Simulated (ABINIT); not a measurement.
**Phonon calculation, with input and output: RbCl (part 1 of 3)**

System: RbCl (2 atoms in the cell).
Method: Kohn-Sham DFT of a periodic cell, PBEsol, JTH PAW PBE v2.0, no spin polarisation (ABINIT 10.8.3).

The structure derives from an entry of the Crystallography Open Database.

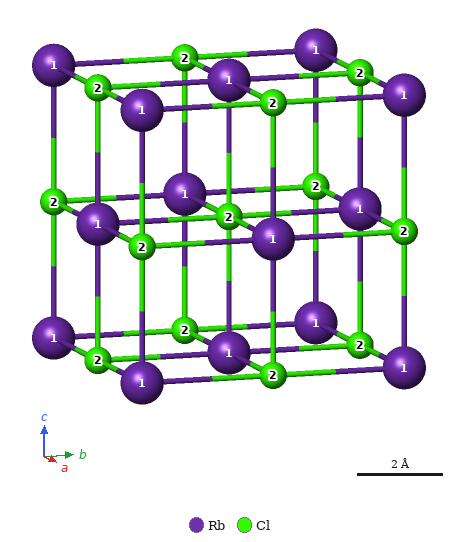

**Figure 1.** The structure (ball-and-stick view of the cell 4 times as large as that of the calculation, set on its symmetry axes, seen slightly off an axis; atoms are numbered from 1 in the order of the input). Near neighbours in the crystal (not all of them lie inside the picture): Rb has 6 Cl at 3.27 Å; Cl has 6 Rb at 3.27 Å.

### Summary

| quantity | value |
| --- | --- |
| outcome | converged |
| space group (tolerance 0.01 Å) | Fm-3m (225) |
| electrons treated | 16 |
| free energy | −1077.6321 eV |
| Fermi energy of the self-consistent step | −2.058 eV |
| pressure | 0.12 GPa |
| largest force (length of the vector) | under 0.001 eV/Å |
| ε∞ (xx, yy, zz) | 2.38, 2.38, 2.38 |
| Born charges (mean of the diagonal) | Rb1 (1.16 e); Cl2 (−1.16 e) |
| hardware | 1 thread of Arm Neoverse N1, 24 GiB of memory available, shared host |
| wall time | 9.9 min |
| peak memory | 0.55 GiB |

### The input
```
# Datasets
ndtset 3

# Pseudopotentials
pp_dirpath "./"
pseudos "Rb.GGA_PBE-JTH.xml, Cl.GGA_PBE-JTH.xml"

# Structure
acell 4.6301352032 4.6301352032 4.6301352032 Angstrom
rprim
     0.0000000000     0.7071067812     0.7071067812
     0.7071067812     0.0000000000     0.7071067812
     0.7071067812     0.7071067812     0.0000000000
ntypat 2
znucl 37 17
natom 2
typat 1 2
xred
            0.0            0.0            0.0
            1/2            1/2            1/2

# Plane-wave basis
ecut 19.0
pawecutdg 38.0
pawxcdev 0

# k points
ngkpt 4 4 4
nshiftk 4
shiftk
     0.5000000000     0.5000000000     0.5000000000
     0.5000000000     0.0000000000     0.0000000000
     0.0000000000     0.5000000000     0.0000000000
     0.0000000000     0.0000000000     0.5000000000

# Exchange and correlation
ixc -116133

# Bands and occupations
nband 8
occopt 1

# SCF cycle
nstep 80
diemac 6.0

# Output
prteig 0
prtebands 0
prtwf 0
prtden 0
prtpot 0

# Dataset 1: ground state
kptopt1 1
tolvrs1 1.0e-11
prtwf1 1
tolwfr1 1.0e-15

# Dataset 2: derivatives of the wave functions by k
iscf2 -3
rfelfd2 2
rfdir2 1 1 1
getwfk2 1
kptopt2 2
nqpt2 1
qpt2 0.0 0.0 0.0
tolwfr2 1.0e-18
prtwf2 1

# Dataset 3: response at q = 0 to electric field, atomic displacements
rfelfd3 3
rfphon3 1
rfatpol3 1 2
rfdir3 1 1 1
getwfk3 1
getddk3 2
kptopt3 2
nqpt3 1
qpt3 0.0 0.0 0.0
tolvrs3 1.0e-8
```

### File mrgddb.in
```
merged_DDB
RbCl
2
runo_DS1_DDB
runo_DS3_DDB
```

### File anaddb.abi
```
ddb_filepath "merged_DDB"
output_file "anaddb.abo"
outdata_prefix "ana"
asr 1
chneut 1
dipdip 1
dieflag 1
enunit 0
nfreq 1
frmin 0.0
frmax 0.0
eivec 1
nph1l 1
qph1l 0.0 0.0 0.0 1.0
nph2l 3
qph2l
  1.0 0.0 0.0 0.0
  0.0 1.0 0.0 0.0
  0.0 0.0 1.0 0.0
```

Command:
```bash
abinit run.abi > log 2>&1
mrgddb < mrgddb.in > mrgddb.log 2>&1
anaddb anaddb.abi > anaddb.log 2>&1
```

### What the program printed
```
.Version 10.8.3 of ABINIT
 DATASET    1 : space group Fm -3 m (#225); Bravais cF (face-center cubic)
================================================================================
 Values of the parameters that define the memory need for DATASET  1.
     intxc =       0    ionmov =       0      iscf =      17    lmnmax =      13
     lnmax =       5     mgfft =      36  mpssoang =       3    mqgrid =    3001
     natom =       2  nloc_mem =       2    nspden =       1   nspinor =       1
    nsppol =       1      nsym =      48    n1xccc =       1    ntypat =       2
    occopt =       1   xclevel =       2
       mpw =        1884          nfft =       46656          nkpt =          10
 PAW method is used; the additional fine FFT grid is defined by:
   mgfftf=        50    nfftf =    125000
================================================================================
================================================================================

 DATASET    2 : space group Fm -3 m (#225); Bravais cF (face-center cubic)
================================================================================
 Values of the parameters that define the memory need for DATASET  2 (RF).
     intxc =       0      iscf =      -3    lmnmax =      13     lnmax =       5
     mgfft =      36  mpssoang =       3    mqgrid =    3001     natom =       2
  nloc_mem =       2    nspden =       1   nspinor =       1    nsppol =       1
      nsym =      48    n1xccc =       1    ntypat =       2    occopt =       1
   xclevel =       2
      nfft =       46656          nkpt =         128
================================================================================
================================================================================

 DATASET    3 : space group Fm -3 m (#225); Bravais cF (face-center cubic)
================================================================================
 Values of the parameters that define the memory need for DATASET  3 (RF).
     intxc =       0      iscf =       7    lmnmax =      13     lnmax =       5
     mgfft =      36  mpssoang =       3    mqgrid =    3001     natom =       2
  nloc_mem =       2    nspden =       1   nspinor =       1    nsppol =       1
      nsym =      48    n1xccc =       1    ntypat =       2    occopt =       1
   xclevel =       2
      nfft =       46656          nkpt =         128
================================================================================
================================================================================

--------------------------------------------------------------------------------
------------- Echo of variables that govern the present computation ------------
--------------------------------------------------------------------------------
 -outvars: echo values of preprocessed input variables --------
            acell      8.7496874600E+00  8.7496874600E+00  8.7496874600E+00 Bohr
              amu      8.54678000E+01  3.54527000E+01
           diemac      6.00000000E+00
             ecut      1.90000000E+01 Hartree
           getddk1          0
           getddk2          0
           getddk3          2
           getwfk1          0
           getwfk2          1
           getwfk3          1
             iscf1         17
             iscf2         -3
             iscf3          7
              ixc     -116133
           jdtset        1    2    3
                       outvar_i_n : Printing only first  50 k-points.
           kptopt1          1
           kptopt2          2
           kptopt3          2
         kptrlatt        4   -4    4     -4    4    4     -4   -4    4
          kptrlen      4.94957067E+01
            natom           2
            nband1          8
            nband2          8
            nband3          8
           ndtset           3
            ngfft          36      36      36
          ngfftdg          50      50      50
             nkpt1         10
             nkpt2        128
             nkpt3        128
             nqpt1          0
             nqpt2          1
             nqpt3          1
            nstep          80
             nsym          48
           ntypat           2
        optdriver1          0
        optdriver2          1
        optdriver3          1
        pawecutdg      3.80000000E+01 Hartree
         pawxcdev           0
           prtden           0
        prtebands           0
           prteig           0
            prtwf1          1
            prtwf2          1
            prtwf3          0
           rfelfd1          0
           rfelfd2          2
           rfelfd3          3
           rfphon1          0
           rfphon2          0
           rfphon3          1
            rprim      0.0000000000E+00  7.0710678120E-01  7.0710678120E-01
                       7.0710678120E-01  0.0000000000E+00  7.0710678120E-01
                       7.0710678120E-01  7.0710678120E-01  0.0000000000E+00
           shiftk      5.00000000E-01  5.00000000E-01  5.00000000E-01
          spgroup         225
           tolvrs1     1.00000000E-11
           tolvrs2     0.00000000E+00
           tolvrs3     1.00000000E-08
           tolwfr1     1.00000000E-15
           tolwfr2     1.00000000E-18
           tolwfr3     0.00000000E+00
            typat      1  2
           useylm           1
                       outvars : Printing only first  50 k-points.
           xangst      0.0000000000E+00  0.0000000000E+00  0.0000000000E+00
                       3.2740000001E+00  3.2740000001E+00  3.2740000001E+00
            xcart      0.0000000000E+00  0.0000000000E+00  0.0000000000E+00
                       6.1869633363E+00  6.1869633363E+00  6.1869633363E+00
             xred      0.0000000000E+00  0.0000000000E+00  0.0000000000E+00
                       5.0000000000E-01  5.0000000000E-01  5.0000000000E-01
            znucl       37.00000   17.00000

================================================================================

 chkinp: Checking input parameters for consistency, jdtset=   1.

 chkinp: Checking input parameters for consistency, jdtset=   2.

 chkinp: Checking input parameters for consistency, jdtset=   3.

================================================================================
== DATASET  1 ==================================================================

--- !DatasetInfo
iteration_state: {dtset: 1, }
dimensions: {natom: 2, nkpt: 10, mband: 8, nsppol: 1, nspinor: 1, nspden: 1, mpw: 1884, }
cutoff_energies: {ecut:  19.0, pawecutdg:  38.0, }
electrons: {nelect:   1.60000000E+01, charge:   0.00000000E+00, occopt:   1.00000000E+00, tsmear:   1.00000000E-02, }
meta: {optdriver: 0, ionmov: 0, optcell: 0, iscf: 17, paral_kgb: 0, }
...

 Real(R)+Recip(G) space primitive vectors, cartesian coordinates (Bohr,Bohr^-1):
 R(1)=  0.0000000  6.1869633  6.1869633  G(1)= -0.0808151  0.0808151  0.0808151
 R(2)=  6.1869633  0.0000000  6.1869633  G(2)=  0.0808151 -0.0808151  0.0808151
 R(3)=  6.1869633  6.1869633  0.0000000  G(3)=  0.0808151  0.0808151 -0.0808151
 Unit cell volume ucvol=  4.7365554E+02 bohr^3
 Angles (23,13,12)=  6.00000000E+01  6.00000000E+01  6.00000000E+01 degrees

 Coarse grid specifications (used for wave-functions):

 getcut: wavevector=  0.0000  0.0000  0.0000  ngfft=  36  36  36
         ecut(hartree)=     19.000   => boxcut(ratio)=   2.09685

 Fine grid specifications (used for densities):

 getcut: wavevector=  0.0000  0.0000  0.0000  ngfft=  50  50  50
         ecut(hartree)=     38.000   => boxcut(ratio)=   2.06013

--- Pseudopotential description ------------------------------------------------
- pspini: atom type   1  psp file is ./Rb.GGA_PBE-JTH.xml
 Pseudopotential format is: paw10
 basis_size (lnmax)=  5 (lmn_size= 13), orbitals=   0   0   1   1   2
 Spheres core radius: rc_sph= 2.31324876
 Shapefunction is BESSEL type: shapef(r,l)=aa(1,l)*jl(q(1,l)*r)+aa(2,l)*jl(q(2,l)*r)
 Radius for shape functions =  1.75956284
 Compensation charge density is not taken into account in XC energy/potential

- pspini: atom type   2  psp file is ./Cl.GGA_PBE-JTH.xml
 Pseudopotential format is: paw10
 basis_size (lnmax)=  4 (lmn_size=  8), orbitals=   0   0   1   1
 Spheres core radius: rc_sph= 1.80364889
 Shapefunction is SIN type: shapef(r)=[sin(pi*r/rshp)/(pi*r/rshp)]**2
 Radius for shape functions =  1.25423680
 Compensation charge density is not taken into account in XC energy/potential

   8.69877870E+02                                ecore*ucvol(ha*bohr**3)
--------------------------------------------------------------------------------

================================================================================

--- !BeginCycle
iteration_state: {dtset: 1, }
solver: {iscf: 17, nstep: 80, nline: 4, wfoptalg: 10, }
tolerances: {tolwfr: 1.00E-15, tolvrs: 1.00E-11, }
...

     iter   Etot(hartree)      deltaE(h)  residm     nres2
 ETOT  1  -39.590075403257    -3.959E+01 1.851E-02 1.788E+00
 ETOT  2  -39.602058877523    -1.198E-02 5.041E-06 5.303E-01
 ETOT  3  -39.601762178727     2.967E-04 5.240E-07 1.584E-01
 ETOT  4  -39.602162458822    -4.003E-04 8.128E-07 3.214E-03
 ETOT  5  -39.602248708517    -8.625E-05 3.206E-07 7.908E-04
 ETOT  6  -39.602249446421    -7.379E-07 7.806E-09 1.061E-04
 ETOT  7  -39.602250355378    -9.090E-07 9.474E-09 2.065E-05
 ETOT  8  -39.602250368531    -1.315E-08 8.603E-10 2.435E-07
 ETOT  9  -39.602250376579    -8.048E-09 1.649E-11 4.384E-08
 ETOT 10  -39.602250376466     1.128E-10 1.501E-12 2.878E-09
 ETOT 11  -39.602250376448     1.823E-11 1.632E-13 4.129E-11
 ETOT 12  -39.602250376444     4.292E-12 8.135E-15 1.009E-12
 ETOT 13  -39.602250376442     2.132E-12 9.551E-16 1.987E-13

 At SCF step   13  max residual=  9.55E-16 < tolwfr=  1.00E-15 AND nres2   =  1.99E-13 < tolvrs=  1.00E-11 =>converged.

 Cartesian components of stress tensor (hartree/bohr^3)
  sigma(1 1)= -4.00249216E-06  sigma(3 2)=  0.00000000E+00
  sigma(2 2)= -4.00249216E-06  sigma(3 1)=  0.00000000E+00
  sigma(3 3)= -4.00249216E-06  sigma(2 1)=  0.00000000E+00

--- !ResultsGS
iteration_state: {dtset: 1, }
comment   : Summary of ground state results
lattice_vectors:
- [  0.0000000,   6.1869633,   6.1869633, ]
- [  6.1869633,   0.0000000,   6.1869633, ]
- [  6.1869633,   6.1869633,   0.0000000, ]
lattice_lengths: [   8.74969,    8.74969,    8.74969, ]
lattice_angles: [ 60.000,  60.000,  60.000, ] # degrees, (23, 13, 12)
lattice_volume:   4.7365554E+02
convergence: {deltae:  2.132E-12, res2:  1.987E-13, residm:  9.551E-16, diffor: null, }
etotal    :  -3.96022504E+01
entropy   :   0.00000000E+00
fermie    :  -7.56129142E-02
cartesian_stress_tensor: # hartree/bohr^3
- [ -4.00249216E-06,   0.00000000E+00,   0.00000000E+00, ]
- [  0.00000000E+00,  -4.00249216E-06,   0.00000000E+00, ]
- [  0.00000000E+00,   0.00000000E+00,  -4.00249216E-06, ]
pressure_GPa:   1.1776E-01
xred      :
- [  0.0000E+00,   0.0000E+00,   0.0000E+00, Rb]
- [  5.0000E-01,   5.0000E-01,   5.0000E-01, Cl]
cartesian_forces: # hartree/bohr
- [ -0.00000000E+00,  -0.00000000E+00,  -0.00000000E+00, ]
- [ -0.00000000E+00,  -0.00000000E+00,  -0.00000000E+00, ]
force_length_stats: {min:   0.00000000E+00, max:   0.00000000E+00, mean:   0.00000000E+00, }
...

 Integrated electronic density in atomic spheres:
 ------------------------------------------------
 Atom  Sphere_radius  Integrated_density
    1        2.31325          6.88163679
    2        1.80365          4.36393804

================================================================================

 ----iterations are completed or convergence reached----

 Mean square residual over all n,k,spin=   55.999E-17; max=  95.513E-17
 reduced coordinates (array xred) for    2 atoms
       0.000000000000      0.000000000000      0.000000000000
       0.500000000000      0.500000000000      0.500000000000
 rms dE/dt=  0.0000E+00; max dE/dt=  0.0000E+00; dE/dt below (all hartree)
    1       0.000000000000      0.000000000000      0.000000000000
    2       0.000000000000      0.000000000000      0.000000000000

 cartesian coordinates (angstrom) at end:
    1      0.00000000000000     0.00000000000000     0.00000000000000
    2      3.27400000005556     3.27400000005556     3.27400000005556

 cartesian forces (hartree/bohr) at end:
    1     -0.00000000000000    -0.00000000000000    -0.00000000000000
    2     -0.00000000000000    -0.00000000000000    -0.00000000000000
 frms,max,avg= 0.0000000E+00 0.0000000E+00   0.000E+00  0.000E+00  0.000E+00 h/b

 cartesian forces (eV/Angstrom) at end:
    1     -0.00000000000000    -0.00000000000000    -0.00000000000000
    2     -0.00000000000000    -0.00000000000000    -0.00000000000000
 frms,max,avg= 0.0000000E+00 0.0000000E+00   0.000E+00  0.000E+00  0.000E+00 e/A
 length scales=  8.749687459972  8.749687459972  8.749687459972 bohr
              =  4.630135203200  4.630135203200  4.630135203200 angstroms
 Fermi (or HOMO) energy (hartree) =  -0.07561   Average Vxc (hartree)=  -0.28495
 Eigenvalues (hartree) for nkpt=  10  k points:
 kpt#   1, nband=  8, wtk=  0.09375, kpt= -0.1250 -0.2500  0.0000 (reduced coord)
  -0.94992   -0.51480   -0.36539   -0.36529   -0.36355   -0.09167   -0.07817   -0.07703
 prteigrs : prtvol=0 or 1, do not print more k-points.

--- !EnergyTerms
iteration_state     : {dtset: 1, }
comment             : Components of total free energy in Hartree
kinetic             :  1.51388611540786E+01
hartree             :  7.74579385847949E+00
xc                  : -1.10612847817298E+01
Ewald energy        : -2.96324049966377E+01
psp_core            :  1.83651998764689E+00
local_psp           : -2.29070167052845E+01
PAW spherical_terms : -7.22719300001792E-01
total_energy        : -3.96022507834489E+01
total_energy_eV     : -1.07763214227863E+03
...

--- !EnergyTermsDC
iteration_state     : {dtset: 1, }
comment             : '"Double-counting" decomposition of free energy'
band_energy         : -5.64543591263582E+00
Ewald energy        : -2.96324049966377E+01
psp_core            :  1.83651998764689E+00
xc_dc               : -7.23129010793422E+00
PAW spherical_terms :  1.07036065311913E+00
total_energy_dc     : -3.96022503764418E+01
total_energy_dc_eV  : -1.07763213120340E+03
...

--- !EnergyTermsWithPAWCore
iteration_state     : {dtset: 1, }
comment             : 'Components of total free energy, including PAW core contributions'
Total energy        : -3.44033792343025E+03
Total energy DC     : -3.44033792302325E+03
Total energy (eV)   : -9.36163640511568E+04
Total energy DC (eV): -9.36163640400816E+04
...

 Cartesian components of stress tensor (hartree/bohr^3)
  sigma(1 1)= -4.00249216E-06  sigma(3 2)=  0.00000000E+00
  sigma(2 2)= -4.00249216E-06  sigma(3 1)=  0.00000000E+00
  sigma(3 3)= -4.00249216E-06  sigma(2 1)=  0.00000000E+00

-Cartesian components of stress tensor (GPa)         [Pressure=  1.1776E-01 GPa]
- sigma(1 1)= -1.17757385E-01  sigma(3 2)=  0.00000000E+00
- sigma(2 2)= -1.17757385E-01  sigma(3 1)=  0.00000000E+00
- sigma(3 3)= -1.17757385E-01  sigma(2 1)=  0.00000000E+00

================================================================================
== DATASET  2 ==================================================================

--- !DatasetInfo
iteration_state: {dtset: 2, }
dimensions: {natom: 2, nkpt: 128, mband: 8, nsppol: 1, nspinor: 1, nspden: 1, mpw: 1884, }
cutoff_energies: {ecut:  19.0, pawecutdg:  38.0, }
electrons: {nelect:   1.60000000E+01, charge:   0.00000000E+00, occopt:   1.00000000E+00, tsmear:   1.00000000E-02, }
meta: {optdriver: 1, rfelfd: 2, }
...

 mkfilename : getwfk/=0, take file _WFK from output of DATASET   1.
```
